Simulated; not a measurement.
# AlN (P6_3mc): F_N, q = 0, part 2 of 2

How does the lattice of AlN (P6_3mc) respond to F_N at charge 0, and which states lie at the filling edge? The model is a cell of 72 host atoms with 1 N taken out and 1 F put in.

Plane-wave PAW DFT, r2SCAN; relaxation and single points of a defect supercell.

So far: The starting structure; Relaxation, r2SCAN.

**3. Single point on the relaxed structure**

Level of this step: plane-wave PAW DFT, r2SCAN; single point of a neutral defect supercell on the structure relaxed with r2SCAN; PAW set soft_1.

Defect states can disperse in a cell of this size, so the energy is taken again at a 2×2×2 shifted mesh, on the relaxed structure. This run also reports how far each state near the gap is spread.

The sampling is now a 2×2×2 shifted mesh.

Contents of q0.point/input.yaml:

```yaml
crystal:
  checkpoint: "../q0.relax.run"
  host: checkpoint
basis:
  ecutwfc: 500
  xc_grid: 2
hamiltonian:
  xc: r2scan
  pseudopotentials: { kind: paw, paw: { folder: soft_1 } }
kpoints:
  mp_grid: { grid: [2, 2, 2], shift: [0.5, 0.5, 0.5] }
scf:
  occupations: { method: fermi_dirac, width: 0.01 }
  max_iter: 80
output:
  forces: true
  eigenvalues: true
  charged_corrections:
    epsilon: [4.49, 4.49, 4.72]
    static_epsilon: [8.15, 8.15, 9.65]
    defect_position: [0.555556, 0.444444, 0.440398]
  eigenstates: { localisation: true }
  populations: true
  band_densities: [{ bands: [v1, v1] }, { bands: [c1, c1] }]
  write_density: true
  write_potential: true
  volumetric_format: npy
checkpoint:
  read: "../q0.relax.run"
  write: "../q0.point.run"
  compress: false
  write_wavefunctions: false
  write_every: 100000
```

Run with:

```sh
dft run input.yaml --threads 4 --pin off --max-ram 7536MiB --backend cpu --events-out ev --progress --plain --runs-dir out
```

Numbers of over 12 decimals in the logs are rounded to 6 here.

The program printed:

```text
[...]
crystal.checkpoint: the structure is that of <dir>, a `relax` run, at its step 16: its result, under r2scan at a charge of 0 e; 72 atoms read, 0 with a starting moment; crystal.structure_sha256 for this input is
[...]
Crystal: 72 atoms, lattice volume = 748.907 Å³
Basis set: ecut = 500 eV, 18913 PW (Γ), exchange–correlation on 144×144×150 points (8 copies of the dense FFT grid, shifted against one another)
Bands: 217, of which v1, the nominal top of the filled ones, is band 145 counted from 1 (144 counted from 0)
Symmetry: 1 space group operations
[...]
k-points: 4 of 8 (time reversal used)
[...]
Stability of the state it starts from, as read at its close in the unpolarized treatment: not read negative (Ritz values of 1 − χ₀K, real part plus size of imaginary part, from 0.98 to 1.4, by its mixing steps under no symmetry)
[...]
SCF iter   6: F=-33845.441616 eV  HF=-33845.441616 eV  |F-HF|=8.51e-9  |Δ(HF+E_count)|=   4.24e-8  Δρ=2.84e-6  dr2=4.41e-8  dr2_τ=4.64e-9  ethr=3.45e-11  ⟨swp⟩=14.5  Hψ=6094  notcnv=0
SCF 1 converged in 6 iterations: F = -33845.441616 eV  dr2 = 4.41e-8
[...]
SCF converged after 6 iterations
Free energy (F): -33845.441616 eV
[...]
Internal energy: -33845.441616 eV  (E = F + TS)
E sigma→0 (E₀):  -33845.441616 eV
Fermi energy:    10.583386 eV
[...]
--- Forces (eV/Å), atoms counted from 1 ---
  atom   1  Al     0.02892654    -0.01640399    -0.04431493
  atom   2  Al    -0.03671839     0.02540650    -0.01473412
  [... 23 atoms left out ...]
  atom  26  Al     0.00255538    -0.04928384    -0.00995308
  atom  27  N      0.02622722    -0.00965255     0.03184053
  atom  28  N     -0.04982952     0.02755050     0.00696208
  [... 4 atoms left out ...]
  atom  33  Al     0.02851037    -0.01508620    -0.01074592
  atom  34  Al    -0.03741663     0.04629819    -0.04156559
  atom  35  F     -0.03607652    -0.02188695    -0.03534010
  [... 1 atom left out ...]
  atom  37  Al     0.03558839    -0.00358555     0.02293644
  [... 5 atoms left out ...]
  atom  43  N      0.02363599    -0.00087730     0.03321761
  [... 14 atoms left out ...]
  atom  58  Al     0.03263519     0.02300294     0.01881294
  atom  59  N      0.04445128    -0.03026245     0.02830907
  [... 13 atoms left out ...]
  max |Σ_I F_I| component: 7.39e-3 eV/Å
--- Band table (eV) ---
[...]
[... further k-points left out ...]
--- Löwdin populations: 72 sites ---
  site symbol       q [e]
     0     Al      1.8613
     1     Al      1.8701
  [... 23 atoms left out ...]
    25     Al      2.2500
    26      N      6.0516
    27      N      6.0659
  [... 4 atoms left out ...]
    32     Al      1.7968
    33     Al      1.9915
    34      F      7.4563
  [... 1 atom left out ...]
    36     Al      1.9184
  [... 5 atoms left out ...]
    42      N      6.0585
  [... 14 atoms left out ...]
    57     Al      1.9627
    58      N      6.0561
  [... 13 atoms left out ...]
  spilling = 0.008450 (of n_electrons = 290.000000)
--- Band densities, each state counted as filled ---
  window                                       electrons  max residual (eV)  cut levels
  bands: [v1, v1]                               2.000000             3.4e-9           0
  bands: [c1, c1]                               2.000000             9.4e-5           0
```

Run time: 80 s. Hardware: 4 threads of Arm Neoverse V1, shared host; peak memory 3.9 GiB.

Reading the cycles: dr2 is the Hartree energy of the density residual (eV), the measure of convergence; HF is the Harris–Foulkes estimate of the energy, which meets the free energy F at convergence.

Under r2SCAN at a 2×2×2 shifted mesh the largest force component on this structure is 0.05 eV/Å.

From eigenstates.tsv, first k-point; energies on the run's zero. The participation number counts the atoms that a state is spread over, of 72; bands count from 0.

```tsv
spin	band	energy (eV)	occupation	participation	largest share on	share
both	139	6.350	2.00	37.8	N15	0.05
both	140	6.505	2.00	43.9	N19	0.04
both	141	6.563	2.00	36.5	N39	0.07
both	142	6.569	2.00	40.7	N15	0.04
both	143	6.693	2.00	43.4	N71	0.03
both	144	9.165	2.00	9.0	Al26	0.25
both	145	12.016	0.00	13.2	Al26	0.15
both	146	12.346	0.00	18.2	Al26	0.12
both	147	12.840	0.00	62.6	Al33	0.03
both	148	12.955	0.00	64.6	N39	0.03
both	149	13.108	0.00	65.1	Al33	0.02
```

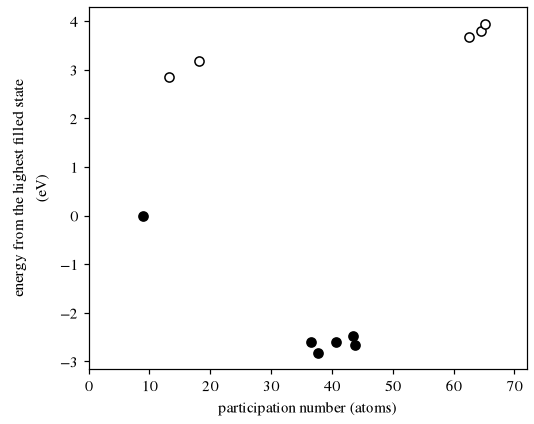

States next to the filling edge at the first k-point: energy against spread. Filled marks are occupied, open marks empty.

Under r2SCAN at the first k-point of a 2×2×2 shifted mesh, the highest filled state is spread over 9 of 72 atoms, and the lowest empty one, 2.85 eV above it, is spread over 13 of 72 atoms.

Löwdin populations of the atoms near the centre, and their excess over far atoms of the same element, which can also hold differences between inequivalent host sites (the log counts sites from 0):

```tsv
atom	distance from the centre (Å)	electrons	excess
F35	1.00	7.456	-
Al34	1.87	1.992	0.129
Al58	1.88	1.963	0.100
Al26	1.91	2.250	0.387
Al33	2.32	1.797	-0.066
Al37	3.03	1.918	0.056
N28	3.06	6.066	-0.005
N59	3.07	6.056	-0.014
```

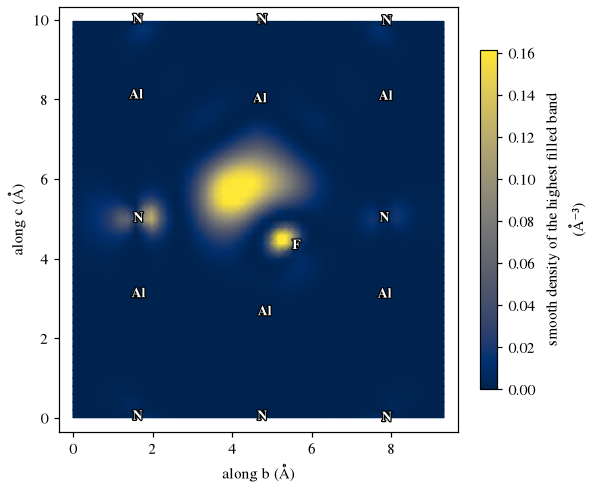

Smooth density of the highest filled band in the bc plane at fractional x = 0.556, through the centre, with atoms of Al and N and F within 0.45 Å of it.

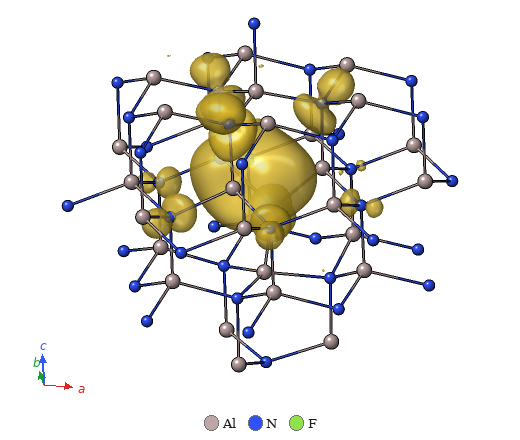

Surface of smooth density of the highest filled band = 0.018 Å⁻³, which holds about 70 % of the integral of its size. Atoms within 5.5 Å of the centre are drawn.

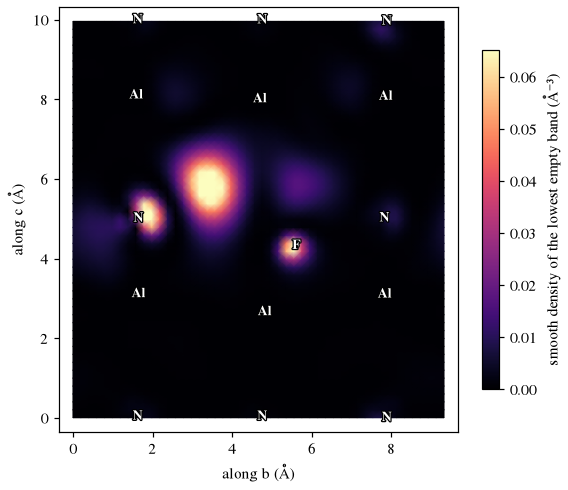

Smooth density of the lowest empty band in the bc plane at fractional x = 0.556, through the centre, with atoms of Al and N and F within 0.45 Å of it.

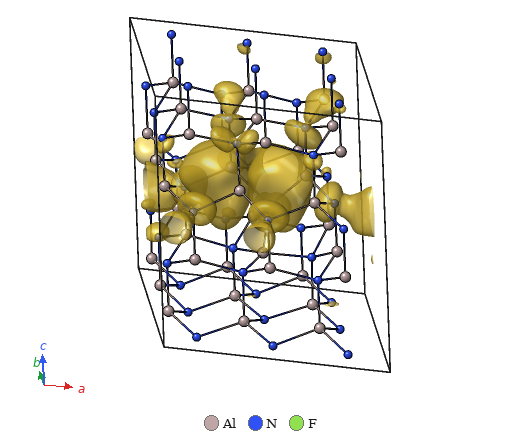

Surface of smooth density of the lowest empty band = 0.0079 Å⁻³, which holds about 70 % of the integral of its size.

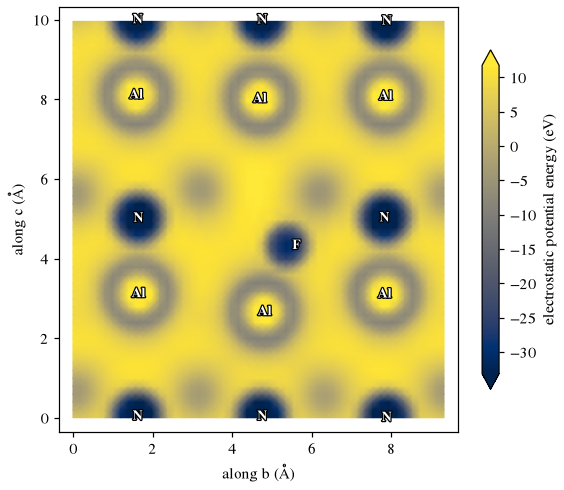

Electrostatic potential energy in the bc plane at fractional x = 0.556, through the centre, with atoms of Al and N and F within 0.45 Å of it. With pseudopotentials it is smooth inside the atoms' cores, unlike the true potential.

From the caveats of place-levels on the r2SCAN run of this state at a 2×2×2 shifted mesh, each cut to its opening words:

- charge 0: its displacements don't fall off away from the defect: farther atoms stand 0.027 Å off the host's places

**4. Results**

- charge: 0
- total moment: none, the run has no spin polarisation
- energy gained in the first finished relaxation of this state as set up: 5.03 eV, from the randomly displaced start
- largest displacement from the ideal sites: 1.00 Å
- neighbours of F35: Al 1.80, Al 1.99, Al 2.05, N 2.51, N 2.54, N 2.56, N 2.58 Å
- move of F35 off its site: 1.00 Å
- highest filled state at the first k-point: spread over 9 of 72 atoms
- lowest empty state at the first k-point: 2.85 eV above it, spread over 13 of 72 atoms

**Reading.** At charge 0 the cell relaxes by 5.03 eV from its start (a figure that depends in part on that start) in its first finished relaxation; after the last one (r2SCAN) atoms stand up to 1.00 Å from the ideal sites; at the first k-point the highest filled state is spread over 9 of 72 atoms and the lowest empty one lies 2.85 eV above it. place-levels (r2SCAN) holds charge 0 at 0 μB, and puts (+1/0) at 2.92 eV (no change of the lowest state) and (0/−1) at 4.74 eV above the valence top, with a gap of 4.88 eV. The energy fell by 5.035 eV from the randomly displaced start; against the sites as typed, F35 ends farthest off, by 1.00 Å, once the mean shift is taken out. F35 ends 1.00 Å from where it was put, so the defect's name tells the start alone. Keep in mind: r2SCAN makes the gap too small and tends to spread out bound carriers.

[Logs are printed without paths, hosts, clocks, repeated set-up lines and the standing remarks that a program may print on its own settings, such as how far it seeks lower states.]

[Hosts, paths, dates, database ids (printed as entryN), source tags and the programs' standing remarks are cut or masked in the printed files.]

[A defect's name tells the site on which it was built; relaxed atoms can leave that site.]

[For some hosts the program warned that the k-mesh of the response run may be too coarse for force constants and the static dielectric constant; such warnings are not shown here.]
